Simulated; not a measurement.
# GeSe: the cost of one run

Method: DFT PBE+D3(BJ), scalar-relativistic, plane waves, PAW.

4 further runs of the same task are left out: 4 set aside as unsound or not needed. Runs told in other sessions of the task aren't counted.

### 1 The system as given

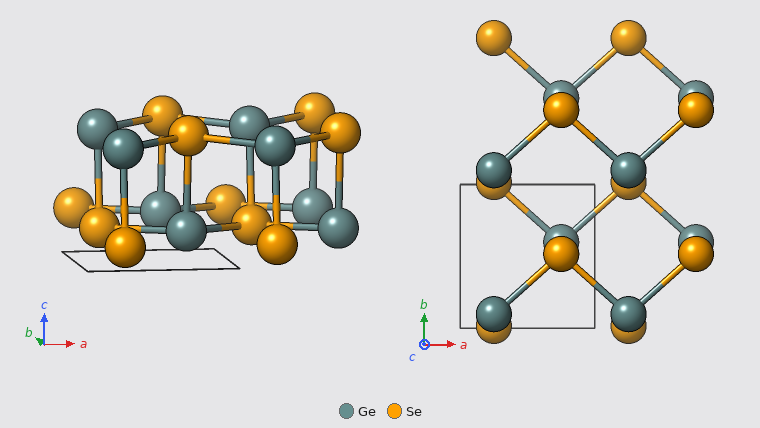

Start, viewed from the side (left, normal up) and from above (right); germanium teal, selenium orange; 2×2 surface cells, with atoms on the cell's edges repeated; the outline under the slab is one cell, and the vacuum is left out.

Structure file:

```cif
data_structure
_symmetry_space_group_name_H-M 'Pmn2_1'
_symmetry_Int_Tables_number 31
_cell_length_a 3.9627
_cell_length_b 31.5581
_cell_length_c 4.2337
_cell_angle_alpha 90.000
_cell_angle_beta 90.000
_cell_angle_gamma 90.000
_cell_volume 529.45
loop_
_atom_site_label
_atom_site_type_symbol
_atom_site_symmetry_multiplicity
_atom_site_Wyckoff_symbol
_atom_site_fract_x
_atom_site_fract_y
_atom_site_fract_z
_atom_site_occupancy
Ge1 Ge 2 a 0.50000 0.53839 0.59897 1
Se1 Se 2 a 0.00000 0.54120 0.01740 1
```

This is the layer as relaxed in an earlier run (-19529.8711 eV a cell), gap on the mesh 1.36 eV, ionisation potential 4.67 eV, electron affinity 3.31 eV.

### 2 The same atoms with PBE+D3(BJ) with spin-orbit coupling

Along c the cell is not periodic, so the sheet has no images above or below.

Contents of input.yaml:

```yaml
crystal:
  lattice:
    - [3.9627013061, 0.0, 0.0]
    - [0.0, 4.2337018477, 0.0]
    - [0.0, 0.0, 31.5581319993]
  atoms:
    - { symbol: Ge, position: [0.75, 0.5989681805, 0.4616089275] }
    - { symbol: Se, position: [0.25, 0.0174007189, 0.4587952116] }
    - { symbol: Se, position: [0.75, 0.5174007189, 0.5412047884] }
    - { symbol: Ge, position: [0.25, 0.0989681805, 0.5383910725] }
  periodic: [true, true, false]
basis:
  ecutwfc: 420
kpoints:
  mp_grid: { grid: [8, 6, 1] }
  band_path:
    path:
      - [0, 0, 0]
      - [0.5, 0, 0]
      - [0.5, 0.5, 0]
      - [0, 0.5, 0]
      - [0, 0, 0]
      - [0.5, 0.5, 0]
    npoints: 16
hamiltonian:
  xc: pbe
  dispersion: d3bj
scf:
  occupations: { method: gaussian, width: 0.02 }
output:
  forces: true
  stress: true
  eigenvalues: true
  populations: true
  write_density: true
  write_potential: true
  elf: true
  volumetric_format: npy
magnetization:
  noncollinear: true
  spin_orbit: true
```

Started as:

```
> dft run input.yaml --threads 2 --pin off --max-ram 5120MiB --backend cpu --events-out ev --progress --plain --runs-dir out
```

**Question.** How long does this run take on 2 threads of Intel Xeon Platinum 8259CL at 2.50GHz (Skylake/Cascade Lake), shared host, and how much memory does it need?

About 7 min, with a peak of 3.7 GiB.
